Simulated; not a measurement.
# CH4ClNSi: one molecule under many settings

Aim: run CH4ClNSi under a spread of inputs, and see what each costs and gives.

Program: an electronic-structure code, Gaussian basis. Level of theory: the settings change from run to run. These are calculated values, not measurements.

## 1. The geometry

An earlier PBE0-D4 in a triple-zeta def2 set relaxation fixed the geometry.

SMILES `C=N[SiH2]Cl`, 8 atoms, charge 0, spin multiplicity 1.

Atoms are counted from 1 here; the program's logs count them from 0.

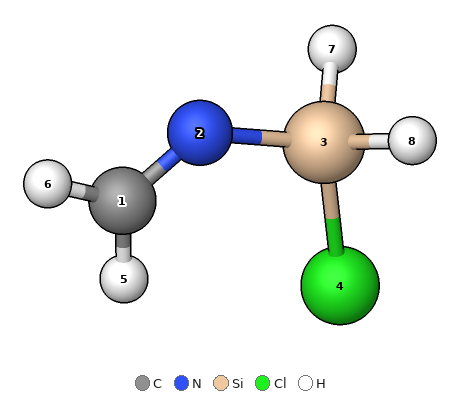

The geometry (carbon grey, nitrogen blue, silicon light orange, chlorine green, hydrogen white); atoms are numbered from 1 in the order of the file.

Coordinates:

```
C    -0.4047    1.4676   -0.0389
N     0.4197    0.6449    0.4333
Si    0.4945   -1.0537    0.1596
Cl   -0.9857   -1.7376   -1.1092
H    -1.2226    1.1925   -0.7201
H    -0.3328    2.5289    0.2232
H     1.7987   -1.3626   -0.4623
H     0.3250   -1.7371    1.4586
```

## 2. RPA/def2-TZVPP

Options: unrestricted orbitals, atoms shaken by 0.15 Å, correlated electrons set to outside_noble_gas.

Contents of in.yaml:

```yaml
crystal:
  periodic: [false, false, false]
  atoms:
    - {symbol: C, position_ang: [-0.381155, 1.352364, -0.041163]}
    - {symbol: N, position_ang: [0.431245, 0.924166, 0.210952]}
    - {symbol: Si, position_ang: [0.709707, -0.995379, 0.174276]}
    - {symbol: Cl, position_ang: [-0.939641, -1.917398, -1.099213]}
    - {symbol: H, position_ang: [-1.212144, 0.926870, -0.979730]}
    - {symbol: H, position_ang: [-0.439278, 2.218156, 0.221044]}
    - {symbol: H, position_ang: [1.984568, -1.668165, -0.403147]}
    - {symbol: H, position_ang: [0.185585, -1.761650, 1.433061]}
basis:
  gaussian: {orbitals: def2-TZVPP}
magnetization: {spin_polarized: true, initial_magnetization: 0}
hamiltonian: {xc: {name: r2SCAN}}
correlation: {method: rpa, electrons: outside_noble_gas}
```

Started as:

```sh
$ dft run in.yaml --threads 2 --pin off --events-out ev --progress --plain --max-ram 4352MiB
```

The program printed:

```text
Functional definition: r2SCAN
  name "r2SCAN"
  cite "Furness, Kaplan, Ning, Perdew & Sun, J. Phys. Chem. Lett. 11, 8208 (2020) doi:10.1021/acs.jpclett.0c02405"
  cite "Furness, Kaplan, Ning, Perdew & Sun, J. Phys. Chem. Lett. 11, 9248 (2020) doi:10.1021/acs.jpclett.0c03077"
  parent r2scan
  parameter k0 = 0.174
  parameter k1 = 0.065
  parameter a1 = 4.9479
  exchange = r2scan_x(k0 = k0, k1 = k1, a1 = a1)
  correlation = r2scan_c
1178 factors; integrals over basis functions are off by at most 8.2e-4 eV
mean field evaluation 1: about -22968.6130 eV, gradient 6.0e1 eV
mean field evaluation 2: about -22968.6041 eV, gradient 6.0e1 eV
mean field evaluation 4: about -22980.8838 eV, gradient 1.8e1 eV
mean field evaluation 8: about -22982.7399 eV, gradient 2.2e-1 eV
mean field evaluation 16: about -22982.7392 eV, gradient 8.8e-5 eV
mean field evaluation 32: about -22963.0130 eV, gradient 4.3e1 eV
mean field -22982.73923715 eV, -844.6000887051 hartree, gradient 6.9e-6 eV, S^2 0.000000; 2 other end points of the search recorded, 0 dependent functions left out
12 core orbitals not correlated: weight in the atoms' cores, before any rotation towards them, 1.000 or more for the frozen orbitals, at most 0.000 for the correlated occupied ones
reference -22933.86482733 eV, -842.8039872724 hartree; 12, 12 occupied and 178, 178 virtual orbitals, 1178 factors
Total energy: -22962.84356464 eV, -843.8689362263 hartree
```

It took 19 s on 2 threads of Arm Neoverse V1, shared host; peak memory 0.6 GiB.

⟨S²⟩ 0.000.

## 3. B97M-V/def2-TZVPD

Contents of in.yaml:

```yaml
crystal:
  periodic: [false, false, false]
  atoms:
    - {symbol: C, position_ang: [-0.404735, 1.467574, -0.038905]}
    - {symbol: N, position_ang: [0.419702, 0.644892, 0.433334]}
    - {symbol: Si, position_ang: [0.494475, -1.053678, 0.159632]}
    - {symbol: Cl, position_ang: [-0.985668, -1.737610, -1.109207]}
    - {symbol: H, position_ang: [-1.222624, 1.192463, -0.720087]}
    - {symbol: H, position_ang: [-0.332760, 2.528852, 0.223157]}
    - {symbol: H, position_ang: [1.798679, -1.362625, -0.462264]}
    - {symbol: H, position_ang: [0.325031, -1.737067, 1.458640]}
basis:
  gaussian: {orbitals: def2-TZVPD}
hamiltonian: {xc: {name: B97M-V}}
output: {forces: true}
```

Same command.

The program printed (excerpt; [...] marks lines left out):

```text
Functional definition: B97M-V
  name "B97M-V"
  cite "Mardirossian & Head-Gordon, J. Chem. Phys. 142, 074111 (2015) doi:10.1063/1.4907719"
  cite "Becke, J. Chem. Phys. 107, 8554 (1997) doi:10.1063/1.475007"
  cite "Vydrov & Van Voorhis, J. Chem. Phys. 133, 244103 (2010) doi:10.1063/1.3521275"
  # Of w^i u^j: cxij and so on, Table III.
[...]
  gx(w, u) = cx00 + cx01*u + cx02*u^2 + (cx10 + cx11*u)*w
  gss(w, u) = css00 + css02*u^2 + css10*w + (css32*w^3 + css42*w^4)*u^2
  gos(w, u) = cos00 + cos01*u + cos03*u^3 + cos10*w + cos32*w^3*u^2
[...]
      + integral(e_c_pw_mod_opposite_spin*gos(b97_w_opposite, b97_u_opposite)) + vv10(b, c)
1112 factors; their error is unknown
[...]
mean field -22989.76711426 eV, -844.8583584252 hartree, gradient 7.3e-5 eV, S^2 0.000000; 0 other end points of the search recorded, 0 dependent functions left out
[...]
reference -22989.76719635 eV, -844.8583614421 hartree; 24, 24 occupied and 175, 175 virtual orbitals, 1112 factors
Total energy: -22989.76719635 eV, -844.8583614421 hartree
Atom 0 at    -0.404735     1.467574    -0.038905 Å, force    -0.003682     0.011084    -0.000717 eV/Å
Atom 1 at     0.419702     0.644892     0.433334 Å, force    -0.027280    -0.040230    -0.028717 eV/Å
Atom 2 at     0.494475    -1.053678     0.159632 Å, force    -0.053434     0.058726    -0.029621 eV/Å
Atom 3 at    -0.985668    -1.737610    -1.109207 Å, force     0.054368     0.027506     0.047081 eV/Å
Atom 4 at    -1.222624     1.192463    -0.720087 Å, force     0.083451     0.067120     0.077162 eV/Å
Atom 5 at    -0.332760     2.528852     0.223157 Å, force    -0.029334    -0.168475    -0.055333 eV/Å
Atom 6 at     1.798679    -1.362625    -0.462264 Å, force    -0.054047     0.011422     0.049860 eV/Å
Atom 7 at     0.325031    -1.737067     1.458640 Å, force     0.029958     0.032846    -0.059714 eV/Å
Dipole moment:    -0.070511     0.247552    -0.005865 e Å
```

Wall time 14 s (2 threads of Arm Neoverse V1, shared host); peak memory 0.31 GiB.

Largest force 0.180 eV/Å, dipole 1.24 D.

## 4. r2SCAN/def2-TZVPD

Options: multiplicity 3, D3(BJ) dispersion.

in.yaml: that of step 3 with these lines changed.

```diff
@@ -13,3 +13,4 @@
   gaussian: {orbitals: def2-TZVPD}
-hamiltonian: {xc: {name: B97M-V}}
+magnetization: {spin_polarized: true, initial_magnetization: 2}
+hamiltonian: {xc: {name: r2SCAN}, dispersion: d3bj}
 output: {forces: true}
```

Launched as before.

The program printed (excerpt; [...] marks lines left out):

```text
Warning: the engine holds no damping parameters fitted to this dispersion correction and functional, so the run takes those fitted to r2scan beside the three-body term, which d3bj leaves out (hamiltonian.dispersion, under Limitations)
Functional definition: r2SCAN
  name "r2SCAN"
  cite "Furness, Kaplan, Ning, Perdew & Sun, J. Phys. Chem. Lett. 11, 8208 (2020) doi:10.1021/acs.jpclett.0c02405"
  cite "Furness, Kaplan, Ning, Perdew & Sun, J. Phys. Chem. Lett. 11, 9248 (2020) doi:10.1021/acs.jpclett.0c03077"
  parent r2scan
[...]
1112 factors; their error is unknown
[...]
mean field -22988.82099795 eV, -844.8235892922 hartree, gradient 6.6e-5 eV, S^2 2.009626; 0 other end points of the search recorded, 0 dependent functions left out
[...]
reference -22988.82102226 eV, -844.8235901855 hartree; 25, 23 occupied and 174, 176 virtual orbitals, 1112 factors
Total energy: -22988.87166391 eV, -844.8254512319 hartree
Atom 0 at    -0.404735     1.467574    -0.038905 Å, force    -2.766539     4.476530    -1.250284 eV/Å
Atom 1 at     0.419702     0.644892     0.433334 Å, force     1.568128    -3.970276     0.429568 eV/Å
Atom 2 at     0.494475    -1.053678     0.159632 Å, force     0.932226    -0.353841     0.646216 eV/Å
Atom 3 at    -0.985668    -1.737610    -1.109207 Å, force     0.178152     0.370376     0.208887 eV/Å
Atom 4 at    -1.222624     1.192463    -0.720087 Å, force     0.257031    -0.029784     0.191374 eV/Å
Atom 5 at    -0.332760     2.528852     0.223157 Å, force    -0.147144    -0.095325    -0.131450 eV/Å
Atom 6 at     1.798679    -1.362625    -0.462264 Å, force    -0.016770    -0.200370    -0.039564 eV/Å
Atom 7 at     0.325031    -1.737067     1.458640 Å, force    -0.005086    -0.197309    -0.054748 eV/Å
Dipole moment:     0.070145     0.049567     0.063475 e Å
```

It took 14 s on 2 threads of Arm Neoverse V1, shared host; peak memory 0.34 GiB.

Largest force 5.409 eV/Å, dipole 0.51 D, ⟨S²⟩ 2.010.

## 5. wPBEh/def2-TZVPD

Options: atoms shaken by 0.08 Å, relativity set to none, high accuracy.

Contents of in.yaml:

```yaml
crystal:
  periodic: [false, false, false]
  atoms:
    - {symbol: C, position_ang: [-0.458864, 1.430252, -0.049488]}
    - {symbol: N, position_ang: [0.474772, 0.381114, 0.435154]}
    - {symbol: Si, position_ang: [0.549239, -1.119404, 0.178092]}
    - {symbol: Cl, position_ang: [-0.909979, -1.820350, -1.135715]}
    - {symbol: H, position_ang: [-1.246434, 1.303481, -0.522110]}
    - {symbol: H, position_ang: [-0.314854, 2.428502, 0.267519]}
    - {symbol: H, position_ang: [1.774914, -1.341418, -0.344631]}
    - {symbol: H, position_ang: [0.288203, -1.715273, 1.477773]}
basis:
  gaussian: {orbitals: def2-TZVPD}
hamiltonian: {xc: {name: wPBEh}, pseudopotentials: {relativity: none}}
accuracy: high
output: {forces: true}
```

The command is unchanged.

The program printed (excerpt; [...] marks lines left out):

```text
Functional definition: wPBEh
  name "wPBEh"
  cite "Heyd, Scuseria & Ernzerhof, J. Chem. Phys. 118, 8207 (2003) doi:10.1063/1.1564060"
  cite "Krukau, Vydrov, Izmaylov & Scuseria, J. Chem. Phys. 125, 224106 (2006) doi:10.1063/1.2404663"
  cite "Heyd & Scuseria, J. Chem. Phys. 120, 7274 (2004) doi:10.1063/1.1668634"
  cite "Ernzerhof & Perdew, J. Chem. Phys. 109, 3313 (1998) doi:10.1063/1.476928"
  cite "Perdew, Burke & Ernzerhof, Phys. Rev. Lett. 77, 3865 (1996) doi:10.1103/PhysRevLett.77.3865"
  parent pbe
[...]
3254 factors; integrals over basis functions are off by at most 3.7e-9 eV
154 factors; integrals over basis functions are off by at most 1.5e-9 eV
[...]
mean field -22982.94436640 eV, -844.6076270659 hartree, gradient 6.5e-8 eV, S^2 0.000000; 0 other end points of the search recorded, 0 dependent functions left out
[...]
reference -22982.94437157 eV, -844.6076272562 hartree; 24, 24 occupied and 175, 175 virtual orbitals, 3254 factors
Total energy: -22982.94437157 eV, -844.6076272562 hartree
Atom 0 at    -0.458864     1.430252    -0.049488 Å, force    12.179912    -4.773664     7.482666 eV/Å
Atom 1 at     0.474772     0.381114     0.435154 Å, force    -6.048181    14.645980    -1.720971 eV/Å
Atom 2 at     0.549239    -1.119404     0.178092 Å, force    -2.532840    -6.716834    -0.531567 eV/Å
Atom 3 at    -0.909979    -1.820350    -1.135715 Å, force     0.063366    -0.223293    -0.047832 eV/Å
Atom 4 at    -1.246434     1.303481    -0.522110 Å, force    -7.282213    -2.286458    -4.899734 eV/Å
Atom 5 at    -0.314854     2.428502     0.267519 Å, force     0.765880     0.909461     0.526803 eV/Å
Atom 6 at     1.774914    -1.341418    -0.344631 Å, force     2.816831    -0.950331    -1.261482 eV/Å
Atom 7 at     0.288203    -1.715273     1.477773 Å, force     0.037245    -0.604861     0.452116 eV/Å
Dipole moment:    -0.098498     0.485885     0.030738 e Å
```

It took 25 s on 2 threads of Arm Neoverse V1, shared host; peak memory 1.1 GiB.

Largest force 15.939 eV/Å, dipole 2.39 D.

## 6. wB97M-V/def2-mTZVP

Options: coordinates scaled by 0.96.

Contents of in.yaml:

```yaml
crystal:
  periodic: [false, false, false]
  atoms:
    - {symbol: C, position_ang: [-0.388546, 1.408871, -0.037349]}
    - {symbol: N, position_ang: [0.402914, 0.619096, 0.416001]}
    - {symbol: Si, position_ang: [0.474696, -1.011531, 0.153246]}
    - {symbol: Cl, position_ang: [-0.946241, -1.668106, -1.064839]}
    - {symbol: H, position_ang: [-1.173719, 1.144764, -0.691283]}
    - {symbol: H, position_ang: [-0.319450, 2.427698, 0.214231]}
    - {symbol: H, position_ang: [1.726732, -1.308120, -0.443773]}
    - {symbol: H, position_ang: [0.312030, -1.667585, 1.400295]}
basis:
  gaussian: {orbitals: def2-mTZVP}
hamiltonian: {xc: {name: wB97M-V}}
```

Same command.

The program printed (excerpt; [...] marks lines left out):

```text
Functional definition: wB97M-V
  name "wB97M-V"
  cite "Mardirossian & Head-Gordon, J. Chem. Phys. 144, 214110 (2016) doi:10.1063/1.4952647"
  cite "Becke, J. Chem. Phys. 107, 8554 (1997) doi:10.1063/1.475007"
  cite "Vydrov & Van Voorhis, J. Chem. Phys. 133, 244103 (2010) doi:10.1063/1.3521275"
  # Of w^i u^j: cxij and so on, Table III.
[...]
  gx(w, u) = 1 - cx + cx01*u + cx10*w
  gss(w, u) = css00 + css04*u^4 + css10*w + css20*w^2 + css43*w^4*u^3
  gos(w, u) = cos00 + cos10*w + (cos20 + cos21*u)*w^2 + (cos60 + cos61*u)*w^6
[...]
      + integral(e_c_pw_mod_opposite_spin*gos(b97_w_opposite, b97_u_opposite)) + vv10(b, c)
950 factors; their error is unknown
258 factors; integrals over basis functions are off by at most 5.8e-6 eV
[...]
mean field -22991.83893969 eV, -844.9344966056 hartree, gradient 1.0e-5 eV, S^2 0.000000; 0 other end points of the search recorded, 0 dependent functions left out
reference -22991.83898482 eV, -844.9344982640 hartree; 24, 24 occupied and 70, 70 virtual orbitals, 950 factors
Total energy: -22991.83898482 eV, -844.9344982640 hartree
```

It took 6.5 s on 2 threads of Arm Neoverse V1, shared host; peak memory 0.26 GiB.

(Continued in part 2 of 2.)
